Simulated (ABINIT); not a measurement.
System: Bi, space group Im-3m (No. 229).

Starting cell:
```cif
data_structure
_symmetry_space_group_name_H-M 'P 1'
_symmetry_Int_Tables_number 1
_cell_length_a 3.4319
_cell_length_b 3.4319
_cell_length_c 3.4319
_cell_angle_alpha 109.471
_cell_angle_beta 109.471
_cell_angle_gamma 109.471
_cell_volume 31.12
loop_
_atom_site_label
_atom_site_type_symbol
_atom_site_fract_x
_atom_site_fract_y
_atom_site_fract_z
_atom_site_occupancy
Bi1 Bi 0.00000 0.00000 0.00000 1
```

Computed with ABINIT 10.8.3: plane-wave DFT, no spin polarisation; energies at scaled volumes of the given cell, shape and fractions fixed, counted from the fit's minimum, third-order Birch-Murnaghan fit. Level: HCTH407.

```tsv
setting	value
k mesh	9×9×9
occupations	Fermi–Dirac
smearing width	0.05 eV
potentials	JTH PAW PBE v2.0
wave cutoff	408.2 eV
program settings	ecut fine grid 816.342 eV
```

What does the calculation give for the energy against volume? The volume takes the values 29.25, 29.87, 30.49, 31.12, 31.74, 32.36, 32.98 Å³/atom.

A third-order Birch–Murnaghan fit gives V0 = 32.50 Å³/atom, B0 = 42.8 GPa and B′ = 4.4. The energy is 52.54 meV/atom at volume 29.25 Å³/atom and 1.00 meV/atom at 32.98 Å³/atom; the lowest computed point is at volume 32.36 Å³/atom (−0.13 meV/atom), and no other minimum shows.

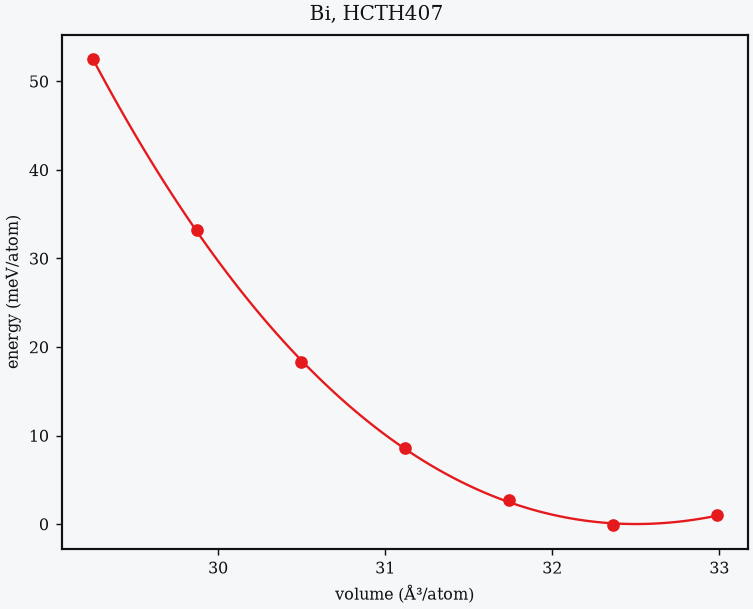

Caveats: pressures at fixed basis lie under the slope of the energies; spin-orbit coupling left out, heavy elements; the cutoff is too low for a sound stress, which is left out.

Run time: the HCTH407 equation of state behind this took 72 s (wall time) on one thread of Arm Neoverse V1. Command: `abinit run.abi > log 2>&1`. The host was shared, so the time is rough.
